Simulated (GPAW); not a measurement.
# Quasiparticle gap of GaP (R-3m) in GPAW

Aim: the G0W0 gap of GaP (R-3m) on LDA, step by step.

Program: GPAW 26.7.0. Level of theory: LDA and many-body steps on it, plane waves. Results are calculated unless marked as measured.

### Step 1. The starting structure

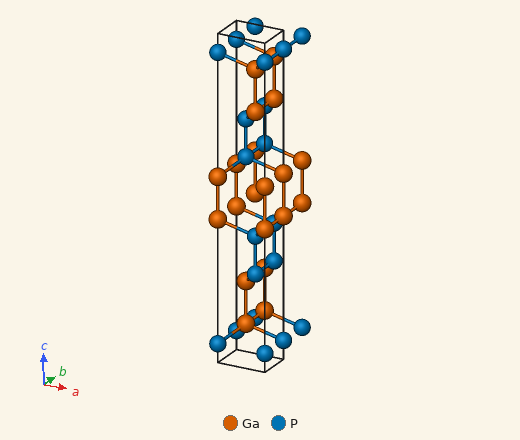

Start, viewed slightly off an axis; gallium orange, phosphorus blue. 1×2×1 cells are drawn. This picture shows the conventional cell, with its axes. Bonds to atoms that aren't drawn are left out. Some periodic images of atoms are drawn too.

Coordinates:

```cif
data_structure
_symmetry_space_group_name_H-M 'P 1'
_symmetry_Int_Tables_number 1
_cell_length_a 6.8110
_cell_length_b 6.8110
_cell_length_c 6.8110
_cell_angle_alpha 33.151
_cell_angle_beta 33.151
_cell_angle_gamma 33.151
_cell_volume 84.10
loop_
_atom_site_label
_atom_site_type_symbol
_atom_site_fract_x
_atom_site_fract_y
_atom_site_fract_z
_atom_site_occupancy
Ga1 Ga 0.43537 0.43537 0.43537 1
Ga2 Ga 0.56463 0.56463 0.56463 1
P3 P 0.05739 0.05739 0.05739 1
P4 P 0.94261 0.94261 0.94261 1
```

The cell and positions are those that the Materials Project relaxed with its own functionals (PBE, PBE+U or r2SCAN), kept fixed. This is not the form that GaP usually takes at ambient conditions.

### Step 2. Ground state

This step: GPAW 26.7.0; DFT, LDA, plane waves, PAW.

The ground-state density comes first.

run.py

```python
import json
import numpy as np
from gpaw.mpi import world
from ase import Atoms
from gpaw import GPAW, PW, FermiDirac

atoms = Atoms(['Ga', 'Ga', 'P', 'P'],
    cell=[[1.9430151755, 1.1218003346, 6.4308101003],
      [-1.9430151755, 1.1218003346, 6.4308101003],
      [0.0000000000, -2.2436006692, 6.4308101003]],
    scaled_positions=[[0.4353720000, 0.4353720000, 0.4353720000],
      [0.5646280000, 0.5646280000, 0.5646280000],
      [0.0573890000, 0.0573890000, 0.0573890000],
      [0.9426110000, 0.9426110000, 0.9426110000]],
    pbc=(True, True, True))
calc = GPAW(mode=PW(450),
    xc='LDA',
    kpts={'size': (8, 8, 8), 'gamma': True},
    occupations=FermiDirac(0.001),
    nbands=-8,
    convergence={'density': 1e-6, 'bands': -3},
    maxiter=100,
    txt='gs.txt')
atoms.calc = calc
res = {'energy': atoms.get_potential_energy()}
kpts = calc.get_ibz_k_points()
res['kpts'] = kpts
res['eigenvalues'] = [calc.get_eigenvalues(kpt=k) for k in range(len(kpts))]
res['n_electrons'] = calc.get_number_of_electrons()
calc.write('gs.gpw')

if world.rank == 0:
    with open('result.json', 'w') as f:
        json.dump(res, f, default=lambda x: x.tolist())
```

The run is started by

```sh
$ mpirun -n 4 gpaw python run.py
```

Numbers of over 12 decimals in the logs are rounded to 6 here.

Log:

```text
__  _  _
 | _ |_)|_||  |
 |__||  | ||/\| - 26.7.0

Input parameters:
  mode=PW(ecut=450.000000),
  convergence={'density': 1e-06, 'bands': -3},
  kpts=MonkhorstPack(size=(8, 8, 8), gamma=True),
  maxiter=100,
  nbands=-8,
  occupations=Occupations(name='fermi-dirac', width=0.001, fixmagmom=False),
  xc=XC(name='LDA')
  [... matrices ...]
Diagonalizing LCAO Hamiltonian
Converting LCAO to pw mode

       P

       Ga

       Ga

       P

Atoms  # Å, Bohr magnetons
|   | symbol |         x |         y |         z |    initial magnetic moments |
| 0 |     Ga |  0.000000 |  0.000000 |  8.399384 | ( 0.0000,  0.0000,  0.0000) |
| 1 |     Ga | -0.000000 |  0.000000 | 10.893046 | ( 0.0000,  0.0000,  0.0000) |
| 2 |      P |  0.000000 | -0.000000 |  1.107173 | ( 0.0000,  0.0000,  0.0000) |
| 3 |      P |  0.000000 |  0.000000 | 18.185257 | ( 0.0000,  0.0000,  0.0000) |

Unit cell  # Å
| periodic |         x |         y |        z |  lengths |    angles |
|      yes |  1.943015 |  1.121800 | 6.430810 | 6.810952 | 33.150942 |
|      yes | -1.943015 |  1.121800 | 6.430810 | 6.810952 | 33.150942 |
|      yes |  0.000000 | -2.243601 | 6.430810 | 6.810952 | 33.150942 |

Number of symmetries: 12
Symmetry operations  # r_c * U_cc + t_c -> r_c
|    | kind |            matrix            |
|  0 |  E   |  1, 0, 0,  0, 1, 0,  0, 0, 1 |
|  1 |  σ   |  1, 0, 0,  0, 0, 1,  0, 1, 0 |
|  2 |  σ   |  0, 1, 0,  1, 0, 0,  0, 0, 1 |
|  3 |  C3  |  0, 1, 0,  0, 0, 1,  1, 0, 0 |
|  4 |  C3  |  0, 0, 1,  1, 0, 0,  0, 1, 0 |
|  5 |  σ   |  0, 0, 1,  0, 1, 0,  1, 0, 0 |
|  6 |  C2  |  0, 0,-1,  0,-1, 0, -1, 0, 0 |
|  7 |  S6  |  0, 0,-1, -1, 0, 0,  0,-1, 0 |
|  8 |  S6  |  0,-1, 0,  0, 0,-1, -1, 0, 0 |
|  9 |  C2  |  0,-1, 0, -1, 0, 0,  0, 0,-1 |
| 10 |  C2  | -1, 0, 0,  0, 0,-1,  0,-1, 0 |
| 11 |  i   | -1, 0, 0,  0,-1, 0,  0, 0,-1 |

BZ-sampling:
  Number of BZ points: 512
  Number of IBZ points: 65

  Monkhorst-Pack size: [8, 8, 8]
  Monkhorst-Pack shift: [0.0625, 0.0625, 0.0625]

K-points  # in reciprocal-cell coordinates
|     |                                coordinates |     weight |
|   0 | (  0.00000000,   0.00000000,   0.00000000) | 0.00195312 |
|   1 | (  0.12500000,   0.00000000,  -0.12500000) | 0.01171875 |
|   2 | (  0.12500000,   0.00000000,   0.00000000) | 0.01171875 |
|   3 | (  0.12500000,   0.12500000,  -0.12500000) | 0.01171875 |
|   4 | (  0.12500000,   0.12500000,   0.00000000) | 0.01171875 |
|   5 | (  0.12500000,   0.12500000,   0.12500000) | 0.00390625 |
|   6 | (  0.25000000,  -0.12500000,  -0.12500000) | 0.01171875 |
|   7 | (  0.25000000,   0.00000000,  -0.25000000) | 0.01171875 |
|   8 | (  0.25000000,   0.00000000,  -0.12500000) | 0.02343750 |
|   9 | (  0.25000000,   0.00000000,   0.00000000) | 0.01171875 |
| ... |                                            |            |
|  64 | (  0.50000000,   0.50000000,   0.50000000) | 0.00195312 |

Plane wave coefficients: 1846
Cutoff: 450.000000 eV

Spin-components: 1 (collinear spins)
Bands:           16
Projectors:      20
Spin-degeneracy: 2
Datatype:        complex128

  Storage: CPU
  Wave functions: 30_434_560 bytes (7_608_640 per core)
  Projectors: 43_749_680 bytes (10_937_420 per core)
  [... matrices ...]
Parallelization:
  kpt:    4
  domain: 1
  band:   1

Density:
  Valence electrons: 16.0
  Components: 1
  Grid points: [35 35 35]
  Charge: 0.0  # |e|

Potential:
  Grid points: [35 35 35]

species:
  Ga:
    name:    Gallium
    Z:       31.0
    valence: 3
    core:    28
    charge:  0.0  # [|e|]
    compensation charges:
      type: gauss
      rc: 0.37  # [Å]
      lmax: 2
    cutoffs:
      filter: 2.06  # [Å]
      core: 4.17  # [Å]
    projectors
    | kind |    occ | energy [eV] | rcut [Å] |
    |   4s |  2.000 |      -9.167 |    1.164 |
    |   4p |  1.000 |      -2.734 |    1.164 |
    |    s |        |      18.045 |    1.164 |
    |    p |        |      24.478 |    1.164 |
    |    d |        |       0.000 |    1.164 |

    Using partial waves for Ga as LCAO basis

  P:
    name:    Phosphorus
    Z:       15.0
    valence: 5
    core:    10
    charge:  0.0  # [|e|]
    compensation charges:
      type: gauss
      rc: 0.30  # [Å]
      lmax: 2
    cutoffs:
      filter: 1.69  # [Å]
      core: 1.81  # [Å]
    projectors
    | kind |    occ | energy [eV] | rcut [Å] |
    |   3s |  2.000 |     -14.015 |    0.953 |
    |   3p |  3.000 |      -5.596 |    0.953 |
    |    s |        |      13.197 |    0.953 |
    |    p |        |      21.615 |    0.953 |
    |    d |        |       0.000 |    0.953 |

    Using partial waves for P as LCAO basis

Reference energy: -124161.323821  # eV

eigensolver:
  PPCG
  Converge bands: -3
  niter=2

density mixing:
  MSR1-Mixer
  Pratt-step length: 0.05
  Maximum mixing coefficient: 0.75
  Old densities: 10
  SVD Regularization: 0.005
  Good broyden scale: 1.0
  Trust region scale: 1.0
  Backstep threshold: 4.0
  History deletion threshold: 6.0
  Fourier metric: weight=20.0, sigma=0.015

occupation numbers:
  Fermi-Dirac:
    width: 0.0010  # eV

poisson solver:
  ecut: 3600.000000  # eV

xc functional:
  name: None

Initialization done in: 1.645 s

convergence criteria:
- Maximum integral of absolute [dens]ity change: 1e-06 electrons / valence electron
- Maximum [total energy] change in last 3 cyles: 0.0005 eV / valence electron
- Maximum integral of absolute [eigenst]ate change: 4e-08 eV^2 / valence electron
maximum number of iterations: 100

SCF iterations
|iter     |     time |      energy | eigst |  dens |
|iter:   1|  |  -20.451270 | +0.70 |       |
|iter:   2|  |  -20.425681 | -1.05 | -0.88 |
|iter:   3|  |  -20.208652 | -1.75 | -0.91 |
|iter:   4|  |  -20.200748 | -2.65 | -1.50 |
|iter:   5|  |  -20.198881 | -3.09 | -2.08 |
|iter:   6|  |  -20.198713c| -4.23 | -2.42 |
|iter:   7|  |  -20.198747c| -5.75 | -2.83 |
|iter:   8|  |  -20.198747c| -7.34 | -3.99 |
|iter:   9|  |  -20.198747c| -7.77c| -4.55 |
|iter:  10|  |  -20.198747c| -8.59c| -5.27 |
|iter:  11|  |  -20.198747c| -9.10c| -6.14c|

Converged in 11 steps
SCF loop duration: 21.951 s (1.996 s/step)
Energy contributions relative to reference atoms: (reference = -124161.323821)
  [... matrices ...]
Energy contributions:
  Kinetic:          37.639461
  Coulomb:         -33.325949
  Zero:              0.012904
  External:          0.000000
  Xc:              -24.525164
  Entropy:          -0.000000
  Spinorbit:         0.000000
  ----------------------------
  Free energy:     -20.198747
  Extrapolated:    -20.198747

dipole moment: (0.000000, 0.000000, -0.000272)  # |e|*Ang

Fermi level: 5.066
Eigenvalues  # (at kpt = [0.000, 0.000, 0.000])
| band index |      eig [eV] | occ [0-2] |
|          0 |        -8.461 |     2.000 |
|          1 |        -5.818 |     2.000 |
|          2 |        -2.518 |     2.000 |
|          3 |         2.868 |     2.000 |
|          4 |         2.868 |     2.000 |
|          5 |         4.403 |     2.000 |
|          6 |         4.662 |     2.000 |
|          7 |         4.662 |     2.000 |
|          8 |         5.655 |     0.000 |
|          9 |         6.035 |     0.000 |
|         10 |         7.371 |     0.000 |
|         11 |         8.289 |     0.000 |
|         12 |         8.289 |     0.000 |
|         13 |         9.004 |     0.000 |
|         14 |         9.004 |     0.000 |
|         15 |        12.517 |     0.000 |

Gap: 0.724 eV
Transition (v -> c):
  (s=0, k=0, n=7, [0.00, 0.00, 0.00]) -> (s=0, k=60, n=8, [0.50, 0.50, 0.00])
Direct/indirect transitions are different
Direct gap: 0.992 eV
Transition at: (s=0, k=5, n=7, [0.12, 0.12, 0.12])
# Writing to gs.gpw (mode='')
  [... matrices ...]
```

It took 25 s on 4 MPI ranks of Arm Neoverse V1, shared host; peak memory 0.83 GiB; 1.7 min of CPU time.

Numbers from this step:

```yaml
total_energy: -20.20 eV
gap: 0.7240 eV
k_of_the_valence_top: 0, 0, 0
k_of_the_conduction_bottom: 0.5, 0.5, 0
least_direct_gap: 0.9919 eV
```

The gap is indirect, with the least direct gap 0.27 eV higher.

### Step 3. Empty states on the mesh, 4×4×4 mesh, 293 bands

The sums over transitions need many empty states on a uniform mesh; this step solves for them.

run.py

```python
import json
import numpy as np
from gpaw.mpi import world
from gpaw import GPAW

calc = GPAW('gs.gpw').fixed_density(kpts={'size': (4, 4, 4), 'gamma': True},
    parallel={'domain': 1, 'band': 1},
    txt='nscf.txt')
calc.diagonalize_full_hamiltonian(nbands=293)
calc.write('full.gpw', mode='all')
res = {}
kpts = calc.get_ibz_k_points()
res['kpts'] = kpts
res['eigenvalues'] = [calc.get_eigenvalues(kpt=k) for k in range(len(kpts))]
res['n_electrons'] = calc.get_number_of_electrons()

if world.rank == 0:
    with open('result.json', 'w') as f:
        json.dump(res, f, default=lambda x: x.tolist())
```

The run is started by

```sh
$ mpirun -n 4 gpaw python run.py
```

Log:

```text
Diagonalizing LCAO Hamiltonian
Converting LCAO to pw mode
convergence criteria:
- Maximum integral of absolute [eigenst]ate change: 4e-08 eV^2 / valence electron
maximum number of iterations: 100

SCF iterations
|iter     |     time |      energy | eigst |  dens |
|iter:   1|  |             | +0.68 |       |
|iter:   2|  |             | -1.02 |       |
|iter:   3|  |             | -2.32 |       |
[...]
|iter:   7|  |             | -6.32 |       |
|iter:   8|  |             | -7.11 |       |
|iter:   9|  |             | -7.92c|       |
SCF steps: 9
  __  _  _
 | _ |_)|_||  |
 |__||  | ||/\| - 26.7.0

Input parameters:
  mode=PW(ecut=450.000000),
  convergence={'density': 1e-06, 'bands': -3},
  gpts=array([35, 35, 35]),
  kpts=MonkhorstPack(size=(4, 4, 4), gamma=True),
  maxiter=100,
  nbands=16,
  occupations=Occupations(name='fermi-dirac', width=0.001, fixmagmom=False),
  parallel={'domain': 1, 'band': 1},
  xc=XC(name='LDA')
Matrix size: 1831x1831
# Writing to full.gpw (mode='all')
  [... matrices ...]

timing:  # [seconds]
  Total: 33.261  # ━━━━━━━━━━━━━━━━━━━━━━━━━━━━━━━━━━━━━━━━━━━━━━━━━━━━━━━━━━
```

Wall time 40 s (4 MPI ranks); peak memory 1.9 GiB; 2.7 min of CPU time.

This step gave:

```yaml
gap: 0.7240 eV
k_of_the_valence_top: 0, 0, 0
k_of_the_conduction_bottom: 0.5, 0.5, 0
least_direct_gap: 0.9930 eV
k_points_computed: 13
lowest_point_of_the_top_converged_band_above_the_valence_top: 118.0859 eV
```

On this mesh the gap is 0.724 eV.

### Step 4. Screening and self-energy, 4×4×4 mesh, 131 bands, screening to 78 eV

G0W0 replaces the xc potential by the self-energy, built once from these orbitals. Only a window of levels is corrected, while the sums run over the empty bands that the input names.

This step: G0W0 on LDA, plane waves, PAW.

run.py

```python
import json
import numpy as np
from gpaw.mpi import world
from gpaw.response.g0w0 import G0W0

gw = G0W0('full.gpw',
    filename='gw',
    kpts=[0, 10],
    bands=(6, 10),
    ecut=78,
    nbands=131,
    integrate_gamma='WS',
    ppa=True)
gw.calculate()
res = {mode: {k: v for k, v in r.items() if k != 'sigma_eskwn'}
       for mode, r in gw.all_results.items()}

if world.rank == 0:
    with open('result.json', 'w') as f:
        json.dump(res, f, default=lambda x: x.tolist())
```

The run is started by

```sh
$ mpirun -n 4 gpaw python run.py
```

Log:

```text
Using integrator: PointIntegrator
FrequencyGridDescriptor(from 0.000+0.000j to 0.000+27.211j eV, 2 points)
Nonperiodic BCs:  [False False False]
Using integrator: PointIntegrator
FrequencyGridDescriptor(from 0.000+0.000j to 0.000+27.211j eV, 2 points)
Nonperiodic BCs:  [False False False]
  ___  _ _ _
 |   || | | |
 | | || | | |
 |__ ||_____|
 |___|

BZ k-points: Symmetries present (total): 12

  [... matrices ...]
64 k-points: 4 x 4 x 4 Monkhorst-Pack grid + [1/8,1/8,1/8]
13 k-points in the irreducible part of the Brillouin zone
       k-points in crystal coordinates                weights
   0:     0.00000000    0.00000000    0.00000000          1/64
   1:     0.25000000    0.00000000   -0.25000000          6/64
   2:     0.25000000    0.00000000    0.00000000          6/64
   3:     0.25000000    0.25000000   -0.25000000          6/64
   4:     0.25000000    0.25000000    0.00000000          6/64
   5:     0.25000000    0.25000000    0.25000000          2/64
   6:     0.50000000    0.00000000    0.00000000          3/64
   7:     0.50000000    0.25000000   -0.25000000          6/64
   8:     0.50000000    0.25000000    0.00000000         12/64
   9:     0.50000000    0.25000000    0.25000000          6/64
          ...
  12:     0.50000000    0.50000000    0.50000000          1/64

Distributing spins, k-points and bands (1 x 2 x 4) over 4 processes
Number of blocks: 1

Quasi particle states:
k-points (IBZ indices): [0, 10]
Band range: (6, 10)
  [... matrices ...]
Computational parameters:
Plane wave cut-off: 78 eV
Number of bands: 131
Coulomb cutoff: None
Broadening: 0.1 eV

fxc modes: GW
Kernel: RPA
Using Godby-Needs plasmon-pole approximation:
  Fitting energy: i*E0, E0 = 1.000 Hartree
Summing all q:

Calculating screened Coulomb potential
No Coulomb truncation
FrequencyGridDescriptor(from 0.000+0.000j to 0.000+27.211j eV, 2 points)
Removing empty qpoint cache files...

Calculating chi0 body with:
    Ground state adapter containing:
    Number of spins: 1
    Number of kpoints: 64
    Number of irreducible kpoints: 13
    Number of completely occupied states: 8
    Number of partially occupied states: 8
    Occupied states memory: 5.233765 M / cpu

    Linear response parametrization:
    q_c: [0.0, 0.0, 0.0]
    Number of frequency points: 2
    Planewave cutoff: 78.0
    Number of bands: 131
    Number of planewaves: 129
    Broadening (eta): 1e-06
    comm.size: 4
    kncomm.size: 4
    blockcomm.size: 1

    Memory estimate of potentially large arrays:
        chi0_wGG: 0.507843 M / cpu
Integrating chi0 body.

Symmetries of q_c:
    Direct symmetries (Uq -> q): 12
    Indirect symmetries (TUq -> q): 0
In total 12 allowed symmetries.

  [... matrices ...]
13 groups of equivalent kpoints. 79.6875% reduction.

Integral kind: response function
Integrating chi0 head and wings.

Symmetries of q_c:
    Direct symmetries (Uq -> q): 12
    Indirect symmetries (TUq -> q): 0
In total 12 allowed symmetries.

  [... matrices ...]
13 groups of equivalent kpoints. 79.6875% reduction.

Integral kind: response function wings

Calculating chi0 body with:
    Ground state adapter containing:
    Number of spins: 1
    Number of kpoints: 64
    Number of irreducible kpoints: 13
    Number of completely occupied states: 8
    Number of partially occupied states: 8
    Occupied states memory: 5.233765 M / cpu

[... the further q-points ...]

Results:
f:      Occupation numbers
eps:     KS-eigenvalues [eV]
vxc:     KS vxc [eV]
exx:     Exact exchange [eV]
sigma:   Self-energies [eV]
dsigma:  Self-energy derivatives
Z:       Renormalization factors
qp:      QP-energies [eV]

k-point 0 (0): (0.000, 0.000, 0.000)                GW
band       f     eps     vxc     exx   sigma  dsigma       Z      qp
                                                                   GW
   6   1.000   4.662 -14.865 -16.248   1.245  -0.291   0.774   4.555
   7   1.000   4.662 -14.865 -16.248   1.245  -0.291   0.774   4.555
   8   0.000   5.655 -12.632  -8.178  -3.620  -0.265   0.790   6.314
   9   0.000   6.035 -16.210 -11.463  -3.403  -0.281   0.781   7.085

k-point 1 (10): (0.500, 0.500, 0.000)                GW
band       f     eps     vxc     exx   sigma  dsigma       Z      qp
                                                                   GW
   6   1.000   3.456 -14.072 -15.894   1.645  -0.300   0.769   3.320
   7   1.000   4.167 -13.476 -14.540   1.013  -0.283   0.780   4.126
   8   0.000   5.386 -11.806  -7.844  -3.467  -0.268   0.789   5.776
   9   0.000   6.033 -10.825  -6.537  -3.752  -0.259   0.794   6.459
```

Run time: 2.3 min. Hardware: 4 MPI ranks; peak memory 1.7 GiB.

This step gave:

| Property | Result |
| --- | --- |
| G0W0 gap on the points computed | 1.221 eV |
| least direct G0W0 gap on the computed points | 1.650 eV |
| Z at the valence top | 0.7745 |
| Z at the conduction bottom | 0.7887 |
| starting gap on the mesh | 0.7240 eV |
| k of the valence top | 0, 0, 0 |
| k of the conduction bottom | 0.5, 0.5, 0 |

The gap on the mesh goes from 0.72 eV to 1.22 eV, a correction of +0.50 eV.

Limits: finite bands, cutoff and mesh; no spin-orbit coupling. v1 is the top filled band, c1 the lowest empty one. Levels before and after the correction, in eV, zero at the valence-band top of each column:

|  | conduction bottom | valence top |
| --- | --- | --- |
| Kohn-Sham | 0.72 | 0.00 |
| G0W0 | 1.22 | 0.00 |

|  | level | energy (eV) |
| --- | --- | --- |
| Kohn-Sham | Γ v2-v1 | 0.000 |
| Kohn-Sham | Γ c1 | 0.993 |
| Kohn-Sham | Γ c2 | 1.373 |
| Kohn-Sham | (0.5 0.5 0) v2 | -1.206 |
| Kohn-Sham | (0.5 0.5 0) v1 | -0.495 |
| Kohn-Sham | (0.5 0.5 0) c1 | 0.724 |
| Kohn-Sham | (0.5 0.5 0) c2 | 1.371 |
| G0W0 | Γ v2-v1 | 0.000 |
| G0W0 | Γ c1 | 1.759 |
| G0W0 | Γ c2 | 2.530 |
| G0W0 | (0.5 0.5 0) v2 | -1.236 |
| G0W0 | (0.5 0.5 0) v1 | -0.429 |
| G0W0 | (0.5 0.5 0) c1 | 1.221 |
| G0W0 | (0.5 0.5 0) c2 | 1.904 |

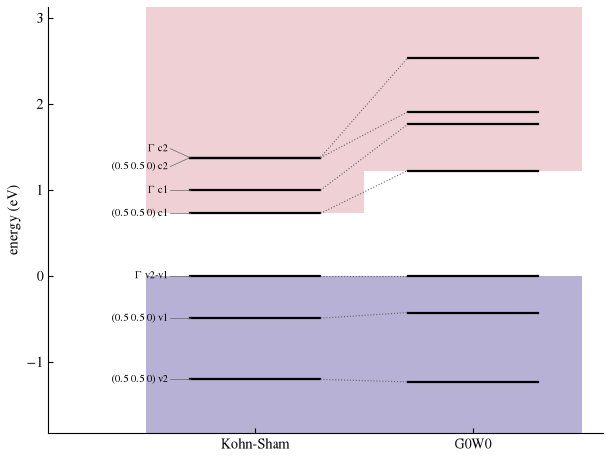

Levels before and after the correction. Shaded: valence and conduction bands.

### Step 5. Where the time went

Times are wall times on 4 MPI ranks of Arm Neoverse V1, shared host, good to a factor of about two.

| step | time | share | memory (GiB) |
| --- | --- | --- | --- |
| ground state | 25 s | 12 % | 0.83 |
| empty states on the mesh | 40 s | 20 % | 1.9 |
| screening and self-energy | 2.3 min | 68 % | 1.7 |

### Step 6. What came out

```yaml
lda_gap: 0.72 eV, indirect
g0w0_gap_on_the_mesh: 1.22 eV
gw_settings: 4×4×4 mesh, 131 bands, screening to 78 eV, Godby-Needs plasmon pole
known_limits: not at the basis limit; no spin-orbit coupling
```

**Reading.** G0W0 moves the gap on the mesh from 0.72 eV to 1.22 eV (+0.50 eV), with Z of 0.77 and 0.79 at the edges. Only 2 of the mesh's irreducible points were corrected, so a valley elsewhere could overtake. The dearest step here is «screening and self-energy». Bands and cutoff are finite, so the gap is not at the basis limit. The miss can reach some tenths of an eV and take either sign; the mesh is an error of its own. These stock PAW sets were not made for GW; the filled d or f shell of Ga lies in the frozen core, which bears on start and correction. In the G0W0 run levels were corrected at 2 k points alone, so a gap called «on the mesh» is the least over those, and an edge elsewhere would be missed. The many-body steps are scalar-relativistic: spin-orbit coupling is not in them.

[Paths, hosts, dates, memory and timing lines, banners, echoed tables and standing remarks are left out of the program output.]

[Logs are printed without paths, hosts, clocks, repeated set-up lines and the standing remarks that a program may print on its own settings, such as how far it seeks lower states.]

[Runs of the session that timed out or met a known fault of the program may be left out.]

[Hosts, paths, dates, database ids (printed as entryN), source tags and the programs' standing remarks are cut or masked in the printed files.]
